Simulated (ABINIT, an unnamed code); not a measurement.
**P2Ru (Pnnm): G0W0 on several meshes in ABINIT**

How does the mesh move the gap of P2Ru (Pnnm)?

Calculated with ABINIT 10.8.3; LDA and many-body steps on it, plane waves.

### 1. The structure

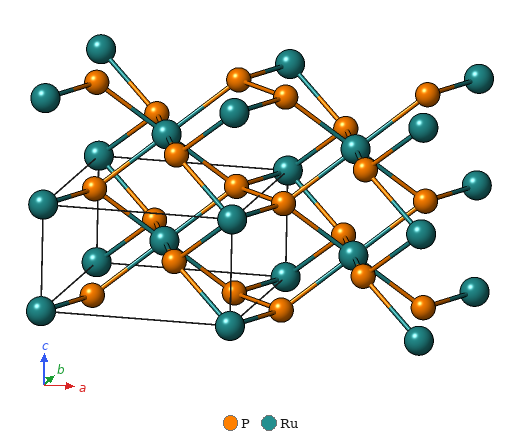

The cell as given, slightly off an axis (phosphorus orange, ruthenium teal). 2×1×2 cells are drawn. Some periodic images of atoms are drawn too.

The cell and positions come from the Crystallography Open Database and are kept as given unless a step says otherwise.

### 2. Empty states on the mesh, 4×2×4 mesh, 447 bands

This step: ABINIT 10.8.3; DFT, LDA, plane waves, norm-conserving pseudopotentials.

The sums over transitions need many empty states on a uniform mesh; this step solves for them.

The input, run.abi:

```
acell 3*1.0 Angstrom
rprim 
  5.116900000000 0.000000000000 0.000000000000
  0.000000000000 5.891500000000 0.000000000000
  0.000000000000 0.000000000000 2.870900000000
ntypat 2
znucl 15 44
natom 6
typat 1 1 1 1 2 2
xred 
  0.161700000000 0.372700000000 0.000000000000
  0.838300000000 0.627300000000 0.000000000000
  0.661700000000 0.127300000000 0.500000000000
  0.338300000000 0.872700000000 0.500000000000
  0.000000000000 0.000000000000 0.000000000000
  0.500000000000 0.500000000000 0.500000000000
pp_dirpath "pseudos"
pseudos "P.upf, Ru.upf"
ecut 40
ngkpt 4 2 4
nshiftk 1
shiftk 0 0 0
kptopt 1
chksymbreak 0
iscf -2
irdden 1
istwfk *1
nband 447
nbdbuf 40
tolwfr 1e-09
nstep 60
prtvol 0
indata_prefix "in"
outdata_prefix "out"
tmpdata_prefix "tmp"
```

Launch:

```console
> OMP_NUM_THREADS=1 mpirun -n 16 abinit run.abi > log
```

Numbers of over 12 decimals in the logs are rounded to 6 here.

The program printed:

```text
.Version 10.8.3 of ABINIT. v10.8.2 released Aug 2026.

 Symmetries : space group Pn n m (# 58); Bravais oP (primitive ortho.)
[... echo of the input left out ...]
== DATASET  1 ==================================================================
-   mpi_nproc: 16, omp_nthreads: 1 (-1 if OMP is not activated)
-    --> not optimal distribution: autoparal keyword recommended in input file <--

--- !DatasetInfo
iteration_state: {dtset: 1, }
dimensions: {natom: 6, nkpt: 18, mband: 447, nsppol: 1, nspinor: 1, nspden: 1, mpw: 7104, }
cutoff_energies: {ecut:  40.0, pawecutdg:  -1.0, }
[...]
5.79848    5.80156    5.80304    5.80482    5.82078    5.82485    5.83085    5.83151
   5.84063    5.84535    5.85720    5.86755    5.87869    5.88330    5.88421    5.88658
   5.89022    5.92273    5.92417    5.92632    5.92934    5.94131    5.97159
 prteigrs : prtvol=0 or 1, do not print more k-points.

== END DATASET(S) ==============================================================
================================================================================

 -outvars: echo values of variables after computation  --------
            nband         447
             nkpt          18
          spgroup          58
 [... the other variables as echoed above ...]

 Calculation completed.
```

Run time: 6.4 min. Hardware: 16 MPI ranks of Arm Neoverse V2, shared host; peak memory 2 GiB; 1.7 h of CPU time.

Numbers from this step:

```
gap                                                           : 0.4607 eV
k of the valence top                                          : 0, 0.5, 0.5
k of the conduction bottom                                    : 0, 0, 0.25
least direct gap                                              : 1.336 eV
k points computed                                             : 18
lowest point of the top converged band, above the valence top : 138.2085 eV
```

On this mesh the gap is 0.461 eV.

The density comes from a self-consistent run that is not shown.

### 3. Screening, 4×2×4 mesh, 181 bands, screening to 176.9 eV

The RPA dielectric matrix is built and inverted for each q.

This step: RPA screening on LDA, plane waves, norm-conserving pseudopotentials.

Changes to run.abi since step 2:

```diff
@@ -24,10 +24,11 @@
 chksymbreak 0
-iscf -2
-irdden 1
 istwfk *1
-nband 447
-nbdbuf 40
-tolwfr 1e-09
-nstep 60
-prtvol 0
+occopt 1
+irdwfk 1
+optdriver 3
+nband 181
+ecuteps 6.5
+inclvkb 2
+awtr 1
+symchi 1
 indata_prefix "in"
```

The program printed:

```text
.Version 10.8.3 of ABINIT. v10.8.2 released Aug 2026.

 Symmetries : space group Pn n m (# 58); Bravais oP (primitive ortho.)
[... echo of the input left out ...]
== DATASET  1 ==================================================================
-   mpi_nproc: 16, omp_nthreads: 1 (-1 if OMP is not activated)

--- !DatasetInfo
iteration_state: {dtset: 1, }
dimensions: {natom: 6, nkpt: 18, mband: 181, nsppol: 1, nspinor: 1, nspden: 1, mpw: 7104, }
cutoff_energies: {ecut:  40.0, pawecutdg:  -1.0, }
electrons: {nelect:   5.20000000E+01, charge:   0.00000000E+00, occopt:   1.00000000E+00, tsmear:   1.00000000E-02, }

 SCREENING: Calculation of the susceptibility and dielectric matrices

 Based on a program developped by R.W. Godby, V. Olevano, G. Onida, and L. Reining.
 Incorporated in ABINIT by V. Olevano, G.-M. Rignanese, and M. Torrent.
.Using double precision arithmetic ; gwpc =  8

[... cell and pseudopotentials left out ...]
--------------------------------------------------------------------------------

 ==== K-mesh for the wavefunctions ====
 Number of points in the irreducible wedge :    18
[... list of points left out ...]
 Together with  8 symmetry operations and time-reversal symmetry
 yields    32 points in the full Brillouin Zone.

 ==== Q-mesh for the screening function ====
 Number of points in the irreducible wedge :    18
[... list of points left out ...]
 Together with  8 symmetry operations and time-reversal symmetry
 yields    32 points in the full Brillouin Zone.

 setmesh: FFT mesh size selected  =    48x   54x   30
          total number of points  =        77760

 vcoul_init : cutoff-mode = AUXILIARY_FUNCTION
 q-points for optical limit:   1
     1)      0.000010    0.000020    0.000030

- screening: taking advantage of time-reversal symmetry
- Maximum band index for partially occupied states nbvw = 26
- Remaining bands to be divided among processors   nbcw = 155
- Number of bands treated by each node ~9

 Number of electrons calculated from density =   52.0000; Expected =   52.0000
 average of density, n =  0.089034
 r_s =    1.3893
 omega_plasma =   28.7828 [eV]

 calculating chi0 at frequencies [eV] :
  1    0.000000E+00    0.000000E+00
  2    0.000000E+00    2.878283E+01

--------------------------------------------------------------------------------
  q-point number  1        q = ( 0.000000, 0.000000, 0.000000) [r.l.u.]
--------------------------------------------------------------------------------
[... chi0 elements left out ...]
 For q-point:  0.000010 0.000020 0.000030
  dielectric constant =  14.6052
  dielectric constant without local fields =  15.4881

  Average fulfillment of the sum rule on Im[epsilon] for q-point    1 :     73.83  [%]
[... wings left out ...]
  q-point number  2        q = ( 0.250000, 0.000000, 0.000000) [r.l.u.]
--------------------------------------------------------------------------------
[... chi0 elements left out ...]
  Average fulfillment of the sum rule on Im[epsilon] for q-point    2 :     82.69  [%]

 [... 16 further q-points ...]
```

Wall time 3.8 min (16 MPI ranks); peak memory 15 GiB.

Numbers from this step:

```
ε∞ with local fields, on this mesh, along the program's q direction : 14.61
the same without local fields                                       : 15.49
plasma frequency                                                    : 28.78 eV
plane waves in the screening matrix                                 : 449
```

Local fields lower ε∞ by 6 %. On a Γ-centred mesh this coarse the value itself is usually too large, while a short band sum pulls it down.

### 4. 4×2×4

The self-energy is evaluated for the states that the input lists, and the levels follow from it, in one-shot runs by the linearised quasiparticle equation.

This step: G0W0 on LDA, plane waves, norm-conserving pseudopotentials.

Changes to run.abi since step 3:

```diff
@@ -27,8 +27,19 @@
 irdwfk 1
-optdriver 3
+optdriver 4
 nband 181
+gwcalctyp 0
+ecutsigx 40
+symsigma 1
+nkptgw 3
+kptgw 
+  0.0000000000 0.5000000000 0.5000000000
+  0.0000000000 0.0000000000 0.2500000000
+  0.0000000000 0.0000000000 0.0000000000
+bdgw 
+  25 28
+  25 28
+  25 28
 ecuteps 6.5
-inclvkb 2
-awtr 1
-symchi 1
+irdscr 1
+ppmodel 1
 indata_prefix "in"
```

The program printed:

```text
.Version 10.8.3 of ABINIT. v10.8.2 released Aug 2026.

 Symmetries : space group Pn n m (# 58); Bravais oP (primitive ortho.)
[... echo of the input left out ...]
== DATASET  1 ==================================================================
-   mpi_nproc: 16, omp_nthreads: 1 (-1 if OMP is not activated)

--- !DatasetInfo
iteration_state: {dtset: 1, }
dimensions: {natom: 6, nkpt: 18, mband: 181, nsppol: 1, nspinor: 1, nspden: 1, mpw: 7104, }
cutoff_energies: {ecut:  40.0, pawecutdg:  -1.0, }
electrons: {nelect:   5.20000000E+01, charge:   0.00000000E+00, occopt:   1.00000000E+00, tsmear:   1.00000000E-02, }

 SIGMA: Calculation of the GW corrections

 Based on a program developped by R.W. Godby, V. Olevano, G. Onida, and L. Reining.
 Incorporated in ABINIT by V. Olevano, G.-M. Rignanese, and M. Torrent.
.Using double precision arithmetic ; gwpc =  8

[... cell and pseudopotentials left out ...]
--------------------------------------------------------------------------------

 ==== K-mesh for the wavefunctions ====
 Number of points in the irreducible wedge :    18
[... list of points left out ...]
 Together with  8 symmetry operations and time-reversal symmetry
 yields    32 points in the full Brillouin Zone.

 ==== Q-mesh for screening function ====
 Number of points in the irreducible wedge :    18
[... list of points left out ...]
 Together with  8 symmetry operations and time-reversal symmetry
 yields    32 points in the full Brillouin Zone.

 vcoul_init : cutoff-mode = AUXILIARY_FUNCTION
 q-points for optical limit:   1
     1)      0.000010    0.000020    0.000030
 setmesh: FFT mesh size selected  =    60x   64x   32
          total number of points  =       122880

 Number of electrons calculated from density =   52.0000; Expected =   52.0000
 average of density, n =  0.089034
 r_s =    1.3893
 omega_plasma =   28.7828 [eV]

 === KS Band Gaps ===
  >>>> For spin  1
   Minimum direct gap =   1.3356 [eV], located at k-point      :   0.0000  0.5000  0.5000
   Fundamental gap    =   0.4606 [eV], Top of valence bands at :   0.0000  0.5000  0.5000
                                       Bottom of conduction at :   0.0000  0.0000  0.2500
 SIGMA fundamental parameters:
 PLASMON POLE MODEL  1
 number of plane-waves for SigmaX                 7043
 number of plane-waves for SigmaC and W            449
 number of plane-waves for wavefunctions          7043
 number of bands                                   181
 number of independent spin polarizations            1
 number of spinorial components                      1
 number of k-points in IBZ                          18
 number of q-points in IBZ                          18
 number of symmetry operations                       8
 number of k-points in BZ                           32
 number of q-points in BZ                           32
 number of frequencies for dSigma/dE                 9
 frequency step for dSigma/dE [eV]                0.25
 number of omega for Sigma on real axis              0
 max omega for Sigma on real axis  [eV]           0.00
 zcut for avoiding poles [eV]                     0.10

 EPSILON^-1 parameters (SCR file):
 dimension of the eps^-1 matrix on file            449
 dimension of the eps^-1 matrix used               449
 number of plane-waves for wavefunctions          7043
 number of bands                                   181
 number of q-points in IBZ                          18
 number of frequencies                               2
 number of real frequencies                          1
 number of imag frequencies                          1

 matrix elements of self-energy operator (all in [eV])

 Perturbative Calculation

--- !SelfEnergy_ee
iteration_state: {dtset: 1, }
kpoint     : [   0.000,    0.500,    0.500, ]
spin       : 1
KS_gap     :    1.336
QP_gap     :    2.464
Delta_QP_KS:    1.128
data: !SigmaeeData |
     Band     E0 <VxcDFT>   SigX SigC(E0)      Z dSigC/dE  Sig(E)    E-E0       E
       25  10.503 -13.249 -14.822   1.235   0.797  -0.255 -13.518  -0.269  10.234
       26  10.503 -13.249 -14.822   1.235   0.797  -0.255 -13.518  -0.269  10.234
       27  11.838 -19.937 -15.807  -3.016   0.772  -0.295 -19.078   0.860  12.698
       28  11.838 -19.937 -15.807  -3.016   0.772  -0.295 -19.078   0.860  12.698

--- !SelfEnergy_ee
iteration_state: {dtset: 1, }
kpoint     : [   0.000,    0.000,    0.250, ]
spin       : 1
KS_gap     :    1.342
QP_gap     :    2.030
Delta_QP_KS:    0.688
data: !SigmaeeData |
     Band     E0 <VxcDFT>   SigX SigC(E0)      Z dSigC/dE  Sig(E)    E-E0       E
       25   9.444 -16.029 -17.715   1.930   0.786  -0.272 -15.837   0.191   9.635
       26   9.621 -14.830 -16.920   2.035   0.786  -0.273 -14.873  -0.043   9.577
[...]
--- !SelfEnergy_ee
iteration_state: {dtset: 1, }
kpoint     : [   0.000,    0.000,    0.000, ]
spin       : 1
KS_gap     :    1.832
QP_gap     :    1.317
Delta_QP_KS:   -0.515
data: !SigmaeeData |
     Band     E0 <VxcDFT>   SigX SigC(E0)      Z dSigC/dE  Sig(E)    E-E0       E
[...]
26  10.237 -20.759 -24.117   4.073   0.765  -0.308 -20.212   0.547  10.784
       27  12.069 -12.396  -8.812  -3.544   0.792  -0.263 -12.365   0.032  12.100
       28  13.580 -12.538  -8.136  -4.343   0.785  -0.274 -12.492   0.046  13.626

== END DATASET(S) ==============================================================
================================================================================

 -outvars: echo values of variables after computation  --------
           etotal      0.0000000000E+00
            nband         181
             nkpt          18
          spgroup          58
 [... the other variables as echoed above ...]

 Calculation completed.
```

Run time: 28 s. Hardware: 16 MPI ranks; peak memory 9.4 GiB; 7.5 min of CPU time.

Numbers from this step:

* G0W0 gap on the points computed: 0.8230 eV
* starting gap on the mesh: 0.4607 eV
* k of the valence top: 0, 0, 0
* k of the conduction bottom: 0, 0, 0.25
* Z at the valence top: 0.765
* Z at the conduction bottom: 0.778
* least direct G0W0 gap on the computed points: 1.316 eV

The gap on the mesh goes from 0.46 eV to 0.82 eV, a correction of +0.36 eV.

### 5. Empty states on the mesh, 2×2×4 mesh, 199 bands

This step: DFT, LDA, plane waves, norm-conserving pseudopotentials.

Changes to run.abi since step 4:

```diff
@@ -19,3 +19,3 @@
 ecut 40
-ngkpt 4 2 4
+ngkpt 2 2 4
 nshiftk 1
@@ -24,22 +24,10 @@
 chksymbreak 0
+iscf -2
+irdden 1
 istwfk *1
-occopt 1
-irdwfk 1
-optdriver 4
-nband 181
-gwcalctyp 0
-ecutsigx 40
-symsigma 1
-nkptgw 3
-kptgw 
-  0.0000000000 0.5000000000 0.5000000000
-  0.0000000000 0.0000000000 0.2500000000
-  0.0000000000 0.0000000000 0.0000000000
-bdgw 
-  25 28
-  25 28
-  25 28
-ecuteps 6.5
-irdscr 1
-ppmodel 1
+nband 199
+nbdbuf 18
+tolwfr 1e-09
+nstep 60
+prtvol 0
 indata_prefix "in"
```

Launch:

```console
> OMP_NUM_THREADS=1 mpirun -n 12 abinit run.abi > log
```

The program printed:

```text
.Version 10.8.3 of ABINIT. v10.8.2 released Aug 2026.

 Symmetries : space group Pn n m (# 58); Bravais oP (primitive ortho.)
[... echo of the input left out ...]
== DATASET  1 ==================================================================
-   mpi_nproc: 12, omp_nthreads: 1 (-1 if OMP is not activated)

--- !DatasetInfo
iteration_state: {dtset: 1, }
dimensions: {natom: 6, nkpt: 12, mband: 199, nsppol: 1, nspinor: 1, nspden: 1, mpw: 7104, }
cutoff_energies: {ecut:  40.0, pawecutdg:  -1.0, }
[...]
2.99894    3.01765    3.04591    3.04692    3.05018    3.05691    3.07059    3.07094
   3.08851    3.11070    3.11339    3.11388    3.12220    3.12905    3.13413    3.14085
   3.14591    3.16569    3.17555    3.20069    3.23069    3.23460    3.24228
 prteigrs : prtvol=0 or 1, do not print more k-points.

== END DATASET(S) ==============================================================
================================================================================

 -outvars: echo values of variables after computation  --------
            nband         199
             nkpt          12
          spgroup          58
 [... the other variables as echoed above ...]

 Calculation completed.
```

Wall time 58 s (12 MPI ranks); peak memory 1.3 GiB.

Numbers from this step:

```
gap                                                           : 0.4607 eV
k of the valence top                                          : 0, 0.5, 0.5
k of the conduction bottom                                    : 0, 0, 0.25
least direct gap                                              : 1.336 eV
k points computed                                             : 12
lowest point of the top converged band, above the valence top : 71.2949 eV
```

On this mesh the gap is 0.461 eV.

### 6. Screening, 2×2×4 mesh, 181 bands, screening to 176.9 eV

This step: RPA screening on LDA, plane waves, norm-conserving pseudopotentials.

Changes to run.abi since step 5:

```diff
@@ -24,10 +24,11 @@
 chksymbreak 0
-iscf -2
-irdden 1
 istwfk *1
-nband 199
-nbdbuf 18
-tolwfr 1e-09
-nstep 60
-prtvol 0
+occopt 1
+irdwfk 1
+optdriver 3
+nband 181
+ecuteps 6.5
+inclvkb 2
+awtr 1
+symchi 1
 indata_prefix "in"
```

Launch:

```console
> OMP_NUM_THREADS=1 mpirun -n 16 abinit run.abi > log
```

The program printed:

```text
.Version 10.8.3 of ABINIT. v10.8.2 released Aug 2026.

 Symmetries : space group Pn n m (# 58); Bravais oP (primitive ortho.)
[... echo of the input left out ...]
== DATASET  1 ==================================================================
-   mpi_nproc: 16, omp_nthreads: 1 (-1 if OMP is not activated)

--- !DatasetInfo
iteration_state: {dtset: 1, }
dimensions: {natom: 6, nkpt: 12, mband: 181, nsppol: 1, nspinor: 1, nspden: 1, mpw: 7104, }
cutoff_energies: {ecut:  40.0, pawecutdg:  -1.0, }
electrons: {nelect:   5.20000000E+01, charge:   0.00000000E+00, occopt:   1.00000000E+00, tsmear:   1.00000000E-02, }

 SCREENING: Calculation of the susceptibility and dielectric matrices

 Based on a program developped by R.W. Godby, V. Olevano, G. Onida, and L. Reining.
 Incorporated in ABINIT by V. Olevano, G.-M. Rignanese, and M. Torrent.
.Using double precision arithmetic ; gwpc =  8

[... cell and pseudopotentials left out ...]
--------------------------------------------------------------------------------

 ==== K-mesh for the wavefunctions ====
 Number of points in the irreducible wedge :    12
[... list of points left out ...]
 Together with  8 symmetry operations and time-reversal symmetry
 yields    16 points in the full Brillouin Zone.

 ==== Q-mesh for the screening function ====
 Number of points in the irreducible wedge :    12
[... list of points left out ...]
 Together with  8 symmetry operations and time-reversal symmetry
 yields    16 points in the full Brillouin Zone.

 setmesh: FFT mesh size selected  =    48x   54x   30
          total number of points  =        77760

 vcoul_init : cutoff-mode = AUXILIARY_FUNCTION
 q-points for optical limit:   1
     1)      0.000010    0.000020    0.000030

- screening: taking advantage of time-reversal symmetry
- Maximum band index for partially occupied states nbvw = 26
- Remaining bands to be divided among processors   nbcw = 155
- Number of bands treated by each node ~9

 Number of electrons calculated from density =   52.0000; Expected =   52.0000
 average of density, n =  0.089034
 r_s =    1.3893
 omega_plasma =   28.7828 [eV]

 calculating chi0 at frequencies [eV] :
  1    0.000000E+00    0.000000E+00
  2    0.000000E+00    2.878283E+01

--------------------------------------------------------------------------------
  q-point number  1        q = ( 0.000000, 0.000000, 0.000000) [r.l.u.]
--------------------------------------------------------------------------------
[... chi0 elements left out ...]
 For q-point:  0.000010 0.000020 0.000030
  dielectric constant =  15.9599
  dielectric constant without local fields =  16.9008

  Average fulfillment of the sum rule on Im[epsilon] for q-point    1 :     73.84  [%]
[... wings left out ...]
  q-point number  2        q = ( 0.500000, 0.000000, 0.000000) [r.l.u.]
--------------------------------------------------------------------------------
[... chi0 elements left out ...]
  Average fulfillment of the sum rule on Im[epsilon] for q-point    2 :     79.17  [%]

 [... 10 further q-points ...]
```

The job ended after 92 s (16 MPI ranks; peak memory 11 GiB; 24 min of CPU time).

Numbers from this step:

```
ε∞ with local fields, on this mesh, along the program's q direction : 15.96
the same without local fields                                       : 16.90
plasma frequency                                                    : 28.78 eV
plane waves in the screening matrix                                 : 449
```

(Part 1 of 2 ends here.)

[Paths, hosts, dates, memory and timing lines, banners, echoed tables and standing remarks are left out of the program output.]

[Logs are printed without paths, hosts, clocks, repeated set-up lines and the standing remarks that a program may print on its own settings, such as how far it seeks lower states.]

[Runs of the session that timed out or met a known fault of the program may be left out.]

[Hosts, paths, dates, database ids (printed as entryN), source tags and the programs' standing remarks are cut or masked in the printed files.]

[G0W0 gaps are taken among the corrected bands and points alone; a level outside them can change the order at an edge.]

[Where the unnamed code stands beside ABINIT at settings called matched, ABINIT's density can come from a denser mesh and the files from another edition; pairs whose starting gaps differed by over 0.03 eV were left out, so agreement reads better than it is.]
